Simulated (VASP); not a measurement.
# P on the N site in a supercell of GaN, part 3 of 5

Aim: the formation energy and local structure of P on the N site in GaN. The start is a cell from a database of measured crystal structures.

VASP 6.6.1, plane waves and PAW; the level of theory is named at each step.

So far. Step 2 (Relaxing the host crystal): The run ended after 5 ionic steps, 0.044 eV below its first step, once forces and stress met EDIFFG = -0.02. Step 3 (The supercell without the defect): The perfect cell has a gap of 1.75 eV on this mesh, with its valence-band top at 2.631 eV, and only the neutral defect is run.

The database entry behind the starting cell differs from later determinations by our own check (about 0.3 % short, ideal inner coordinate), so it need not match the best structure at ambient conditions.

### Step 4. Reference P

This step: PBEsol; plane waves and PAW (P) (VASP 6.6.1).

System of this step: P. The structure is orthorhombic, space group Cmce (No. 64). The conventional cell has a = 3.295 Å, b = 10.930 Å, c = 4.544 Å, α = 90.00°, β = 90.00°, γ = 90.00°. P has 3 P at 2.20 to 2.25 Å nearest.

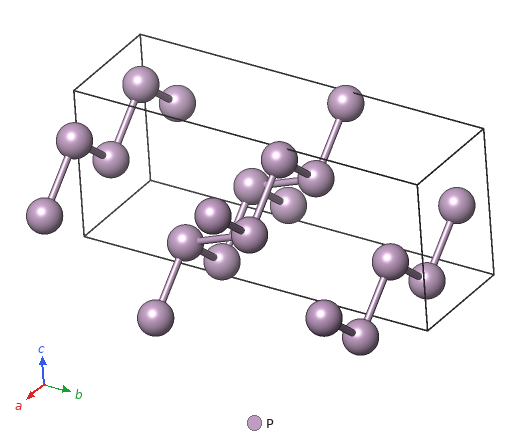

The cell of this step (phosphorus pink). 2×1×1 conventional cells are drawn. Some periodic images of atoms are drawn too.

The reference for P is its crystal, relaxed at the cutoff of the large cell.

The input, INCAR:

```
SYSTEM = P
PREC = Normal
ENCUT = 400
EDIFF = 1E-05
NELM = 120
ISMEAR = 0
SIGMA = 0.1
LREAL = Auto
ALGO = Fast
GGA = PS
NBANDS = 16
LORBIT = 11
LWAVE = .FALSE.
LCHARG = .FALSE.
KPAR = 8
IBRION = 2
NSW = 25
ISIF = 3
EDIFFG = -0.02
POTIM = 0.4
```

The input, POSCAR:

```
P
1.0
    1.6477431241     -5.4650377251      0.0000000000
    1.6477431241      5.4650377251      0.0000000000
    0.0000000000      0.0000000000      4.5436355900
P
4
Direct
    0.4041431300      0.5958568700      0.9111848300
    0.5958568700      0.4041431300      0.0888151700
    0.0958568700      0.9041431300      0.4111848300
    0.9041431300      0.0958568700      0.5888151700
```

The input, KPOINTS:

```
Automatic mesh
0
Gamma
8 8 6
0 0 0
```

PAW data sets: P (PBE family, release 64).

On the command line:

```
$ mpirun -np 8 vasp_std
```

Output:

```text
[banner, memory and clock lines left out]
running    8 mpi-ranks, on    1 nodes
 distrk:  each k-point on    1 cores,    8 groups
 distr:  one band on    1 cores,    1 groups

 POSCAR found type information on POSCAR P
 POSCAR found :  1 types and       4 ions
 [... a notice as in an earlier step ...]

|                                                                             |
|               ----> ADVICE to this user running VASP <----                  |
|                                                                             |
|     You have a (more or less) 'small supercell' and for smaller cells       |
|     it is recommended to use the reciprocal-space projection scheme!        |
|     The real-space optimization is not efficient for small cells and it     |
|     is also less accurate ...                                               |
|     Therefore, set LREAL=.FALSE. in the INCAR file.                         |
|                                                                             |

 [... a notice as in an earlier step ...]

 LDA part: xc-table for (Slater+PW92), standard interpolation
 POSCAR, INCAR and KPOINTS ok, starting setup
 FFT: planning ... GRIDC
 FFT: planning ... GRID_SOFT
 FFT: planning ... GRID
 WAVECAR not read
 entering main loop
       N       E                     dE             d eps       ncg     rms          rms(c)
DAV:   1     0.556501557892E+02    0.55650E+02   -0.72741E+03  2688   0.859E+02
DAV:   2    -0.197348065286E+02   -0.75385E+02   -0.72663E+02  3640   0.154E+02
DAV:   3    -0.231426204116E+02   -0.34078E+01   -0.33959E+01  3720   0.358E+01
DAV:   4    -0.231790443777E+02   -0.36424E-01   -0.36416E-01  3392   0.438E+00
DAV:   5    -0.231798578106E+02   -0.81343E-03   -0.81335E-03  3768   0.603E-01    0.101E+01
RMM:   6    -0.230229555600E+02    0.15690E+00   -0.68143E-02  2688   0.131E+00    0.605E+00
RMM:   7    -0.229546110661E+02    0.68344E-01   -0.14967E-01  2715   0.201E+00    0.211E-01
RMM:   8    -0.229542643074E+02    0.34676E-03   -0.15045E-02  2688   0.810E-01    0.754E-02
RMM:   9    -0.229545006066E+02   -0.23630E-03   -0.29730E-03  2727   0.360E-01    0.106E-01
RMM:  10    -0.229545589006E+02   -0.58294E-04   -0.55581E-04  2757   0.169E-01    0.962E-02
RMM:  11    -0.229545928970E+02   -0.33996E-04   -0.18149E-04  2620   0.900E-02    0.239E-02
RMM:  12    -0.229545917250E+02    0.11720E-05   -0.50768E-05  2525   0.482E-02
   1 F= -.22954592E+02 E0= -.22954440E+02  d E =-.229546E+02
 curvature:   0.00 expect dE= 0.000E+00 dE for cont linesearch  0.000E+00
 trial: gam= 0.00000 g(F)=  0.118E-01 g(S)=  0.423E-02 ort = 0.000E+00 (trialstep = 0.100E+01)
 search vector abs. value=  0.160E-01
 bond charge predicted
       N       E                     dE             d eps       ncg     rms          rms(c)
DAV:   1    -0.229702497427E+02   -0.15657E-01   -0.32680E-01  3304   0.292E+00    0.333E-01
RMM:   2    -0.229681040397E+02    0.21457E-02   -0.13185E-02  2688   0.760E-01    0.177E-01
RMM:   3    -0.229671210339E+02    0.98301E-03   -0.49381E-03  2688   0.430E-01    0.569E-02
RMM:   4    -0.229671708524E+02   -0.49818E-04   -0.71244E-04  2707   0.189E-01    0.578E-02
RMM:   5    -0.229671771939E+02   -0.63416E-05   -0.12616E-04  2721   0.807E-02    0.427E-02
RMM:   6    -0.229671782934E+02   -0.10995E-05   -0.24596E-05  2040   0.352E-02
   2 F= -.22967178E+02 E0= -.22967026E+02  d E =-.125866E-01
[... from here on, the cycles between the ionic steps are left out ...]
   3 F= -.22972982E+02 E0= -.22972830E+02  d E =-.183903E-01
   4 F= -.22982173E+02 E0= -.22981998E+02  d E =-.919134E-02
   5 F= -.22994356E+02 E0= -.22993619E+02  d E =-.213742E-01
   6 F= -.23001919E+02 E0= -.23001214E+02  d E =-.756317E-02
   7 F= -.23017755E+02 E0= -.23017129E+02  d E =-.233989E-01
   8 F= -.23023307E+02 E0= -.23022464E+02  d E =-.289511E-01
   9 F= -.23024988E+02 E0= -.23024392E+02  d E =-.306314E-01
  10 F= -.23028225E+02 E0= -.23027553E+02  d E =-.323752E-02
  11 F= -.23028423E+02 E0= -.23027707E+02  d E =-.343526E-02
  12 F= -.23028451E+02 E0= -.23027744E+02  d E =-.346308E-02
  13 F= -.23029970E+02 E0= -.23029257E+02  d E =-.151885E-02
  14 F= -.23032362E+02 E0= -.23031664E+02  d E =-.391132E-02
  15 F= -.23032461E+02 E0= -.23031768E+02  d E =-.401002E-02
  16 F= -.23033355E+02 E0= -.23032547E+02  d E =-.894191E-03
  17 F= -.23033355E+02 E0= -.23032547E+02  d E =-.894396E-03
  18 F= -.23033980E+02 E0= -.23033192E+02  d E =-.625299E-03
  19 F= -.23034197E+02 E0= -.23033429E+02  d E =-.841685E-03
  20 F= -.23034213E+02 E0= -.23033452E+02  d E =-.857781E-03
  21 F= -.23034307E+02 E0= -.23033574E+02  d E =-.936503E-04
 trial-energy change:   -0.000094  1 .order   -0.000091   -0.000590    0.000408
 step:   0.9602(harm=  0.9602)  dis= 0.00127  next Energy=   -23.034387 (dE=-0.174E-03)
 bond charge predicted
       N       E                     dE             d eps       ncg     rms          rms(c)
DAV:   1    -0.230344237142E+02   -0.11720E-03   -0.70102E-03  2984   0.437E-01    0.669E-02
RMM:   2    -0.230344071494E+02    0.16565E-04   -0.34553E-04  2688   0.129E-01    0.304E-02
RMM:   3    -0.230343900090E+02    0.17140E-04   -0.71495E-05  2688   0.561E-02    0.661E-03
RMM:   4    -0.230343906686E+02   -0.65960E-06   -0.10802E-05  1513   0.236E-02
  22 F= -.23034391E+02 E0= -.23033646E+02  d E =-.177761E-03
 curvature:  -0.83 expect dE=-0.503E-04 dE for cont linesearch -0.343E-10
 trial: gam= 0.14680 g(F)=  0.291E-04 g(S)=  0.317E-04 ort =-0.161E-06 (trialstep = 0.149E+01)
 search vector abs. value=  0.742E-04
 reached required accuracy - stopping structural energy minimisation
```

It took 1.7 min on 8 MPI ranks of Intel Xeon Platinum 8488C (Sapphire Rapids), shared host; peak memory 1.7 GiB; 13 min of CPU time.

OUTCAR, selected parts (step 4):

```text
  LATTYP: Found a base centered orthorhombic cell.
 ALAT       =     3.2954862482
 B/A-ratio  =     3.3166806435
 C/A-ratio  =     1.3787451222

 Subroutine GETGRP returns: Found  8 space group operations
 (whereof  4 operations were pure point group operations)

The static configuration has the point symmetry C_2h.
 The point group associated with its full space group is D_2h.

 Found     84 irreducible k-points:

   k-points           NKPTS =     84   k-points in BZ     NKDIM =     84   number of bands    NBANDS=     16

   dimension x,y,z NGX =    28 NGY =   28 NGZ =   24
   dimension x,y,z NGXF=    56 NGYF=   56 NGZF=   48

   ENCUT  =  400.0 eV  29.40 Ry    5.42 a.u.   9.31  9.31  7.41*2*pi/ulx,y,z

   NELECT =      20.0000    total number of electrons

 E-fermi :   7.2577

 k-point     1 :       0.0000    0.0000    0.0000
  band No.  band energies     occupation
    ...
      6       2.9993      2.00000
      7       3.2133      2.00000
      8       4.3651      2.00000
      9       4.6440      2.00000
     10       5.8746      2.00000
     11       8.2038      0.00000
     12       8.4434      0.00000
     13       9.1286      0.00000
     14      10.6683      0.00000
     15      12.7026      0.00000
    ...

 k-point     2 :       0.1250    0.0000    0.0000
  band No.  band energies     occupation
    ...
      6       2.3172      2.00000
      7       2.4647      2.00000
      8       4.4030      2.00000
      9       4.4461      2.00000
     10       6.0984      2.00000
     11       8.4132      0.00000
     12       9.7014      0.00000
     13       9.7629      0.00000
     14      10.4199      0.00000
     15      11.6849      0.00000
    ...

  Total       -0.0489420      0.0114656      0.0275261      0.0000000      0.0000000      0.0000000
  in kB       -1.1028818      0.2583710      0.6202864      0.0000000      0.0000000      0.0000000
  external PRESSURE =      -0.0747415 kB  Pullay stress =       0.0000000 kB

  energy-cutoff  :      400.00
  volume of cell :       71.10
      direct lattice vectors                 reciprocal lattice vectors
     1.658999965 -5.113179952 -0.000000000     0.301386384 -0.097786506 -0.000000000
     1.658999965  5.113179952  0.000000000     0.301386384  0.097786506  0.000000000
     0.000000000 -0.000000000  4.190787625     0.000000000 -0.000000000  0.238618630

 POSITION                                       TOTAL-FORCE (eV/Angst)
 -----------------------------------------------------------------------------------
      1.65900      1.08325      3.88577         0.000000     -0.013730     -0.000099
      1.65900     -1.08325      0.30502         0.000000      0.013730      0.000099
      1.65900      4.02993      1.79037         0.000000      0.013730     -0.000099
      1.65900     -4.02993      2.40041         0.000000     -0.013730      0.000099
 -----------------------------------------------------------------------------------
    total drift:                                0.000000     -0.000000     -0.000000

  FREE ENERGIE OF THE ION-ELECTRON SYSTEM (eV)
  ---------------------------------------------------
  free  energy   TOTEN  =       -23.0343906686 eV

  energy  without entropy=      -23.0329017867  energy(sigma->0) =      -23.03364623

 total charge
# of ion       s       p       d       tot
------------------------------------------
    1        1.082   1.362   0.000   2.444
    2        1.082   1.362   0.000   2.444
    3        1.082   1.362   0.000   2.444
    4        1.082   1.362   0.000   2.444
--------------------------------------------------
tot          4.328   5.448   0.000   9.777

[... 1 part as in an earlier step ...]

[... 7 further parts left out ...]
```

After so large a change of volume the plane waves of the start cell no longer fit, so the final stress carries a basis-set error. The run keeps the 8 symmetry operations of its start, so it cannot find a distortion of lower symmetry.

Relaxation path:

```
step  energy less that of the first step (eV)  largest force (eV/Å)  pressure (GPa)  volume (Å³)
   1                                   0.0000                0.2763           -0.69        81.83
   2                                  -0.0126                0.1747           -0.52        81.00
   3                                  -0.0184                0.1810           -0.30        79.89
   4                                  -0.0276                0.1166           -0.14        79.07
   5                                  -0.0398                0.1283            0.37        76.72
   6                                  -0.0473                0.0941            0.17        76.31
   7                                  -0.0632                0.0146           -0.32        75.07
   8                                  -0.0687                0.1325           -1.13        72.54
   9                                  -0.0704                0.0980           -0.89        73.43
  10                                  -0.0736                0.0779           -0.17        72.47
  11                                  -0.0738                0.1040            0.19        72.04
  12                                  -0.0739                0.0964            0.13        72.13
  13                                  -0.0754                0.0713            0.11        71.91
  14                                  -0.0778                0.0171            0.15        71.26
  15                                  -0.0779                0.0264            0.16        71.12
  16                                  -0.0788                0.0589           -0.07        71.13
  17                                  -0.0788                0.0595           -0.06        71.13
  18                                  -0.0794                0.0322            0.07        71.06
  19                                  -0.0796                0.0215            0.13        70.99
  20                                  -0.0796                0.0206            0.16        70.98
  21                                  -0.0797                0.0409           -0.11        71.18
  22                                  -0.0798                0.0137           -0.01        71.10
```

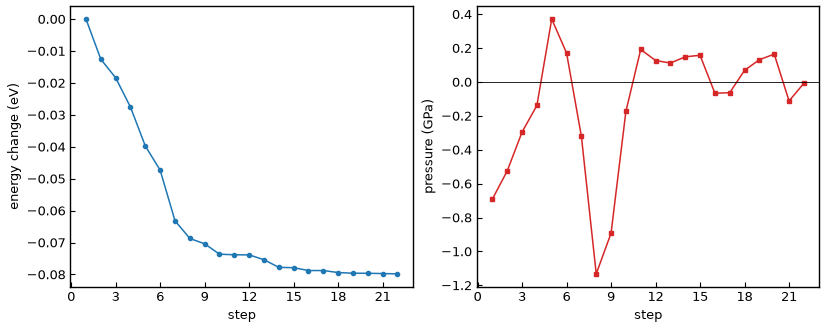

Energy and pressure along the relaxation.

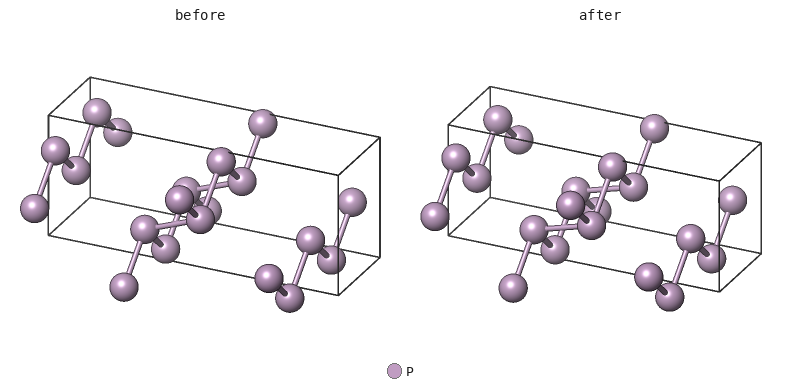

The structure before and after the relaxation, drawn at the same scale.

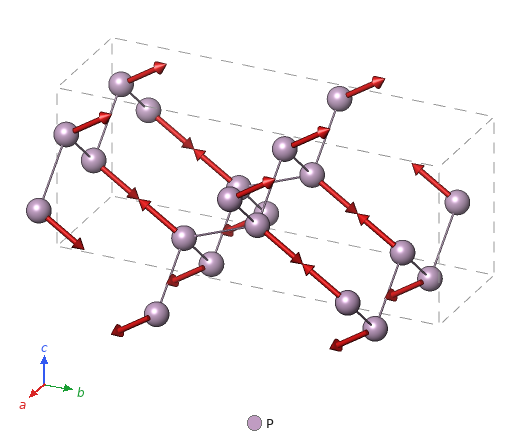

Displacements in the relaxation, exaggerated, measured against the changing cell; the longest in the cell stands for 0.12 Å. 2×1×1 conventional cells are drawn. Some periodic images of atoms are drawn too.

```
conventional cell, symmetrised  before   after   change
                         a (Å)   3.295   3.318   +0.7 %
                         b (Å)  10.930  10.226   -6.4 %
                         c (Å)   4.544   4.191   -7.8 %
              volume (Å³/atom)   20.46   17.77  -13.1 %
```

The atoms that moved most (Å, as changes of fractional coordinates times the final cell):

```
atom     dx      dy      dz  length
  P1  0.000   0.103   0.067   0.123
  P4  0.000   0.103  -0.067   0.123
  P2  0.000  -0.103  -0.067   0.123
  P3  0.000  -0.103   0.067   0.123
```

The relaxed structure:

```cif
data_structure
_symmetry_space_group_name_H-M 'P 1'
_symmetry_Int_Tables_number 1
_cell_length_a 5.3756
_cell_length_b 5.3756
_cell_length_c 4.1908
_cell_angle_alpha 90.000
_cell_angle_beta 90.000
_cell_angle_gamma 144.048
_cell_volume 71.10
loop_
_atom_site_label
_atom_site_type_symbol
_atom_site_fract_x
_atom_site_fract_y
_atom_site_fract_z
_atom_site_occupancy
P1 P 0.39407 0.60593 0.92722 1
P2 P 0.60593 0.39407 0.07278 1
P3 P 0.10593 0.89407 0.42722 1
P4 P 0.89407 0.10593 0.57278 1
```

Numbers from this step:

```yaml
electronic_cycles: 119
electrons: 20
free_energy_toten: -23.03 eV
energy_at_zero_smearing: -23.03 eV
fermi_energy: 7.258 eV
metallic: yes
```

The run ended after 22 ionic steps, 0.080 eV below its first step, once forces and stress met EDIFFG = -0.02.

Energy at zero smearing: -23.03365 eV.

(Continued in part 4 of 5.)

[Lines on the potential files, build, host, timing and source positions are cut from VASP's logs without a mark.]

[Logs are printed without paths, hosts, clocks, repeated set-up lines and the standing remarks that a program may print on its own settings, such as how far it seeks lower states.]

[Hosts, paths, dates, database ids (printed as entryN), source tags and the programs' standing remarks are cut or masked in the printed files.]

[Runs that stopped without an error message from VASP are left out.]

[In band tables of VASP the shares of atoms and orbitals are scaled to a sum of 1 inside the atoms' spheres.]
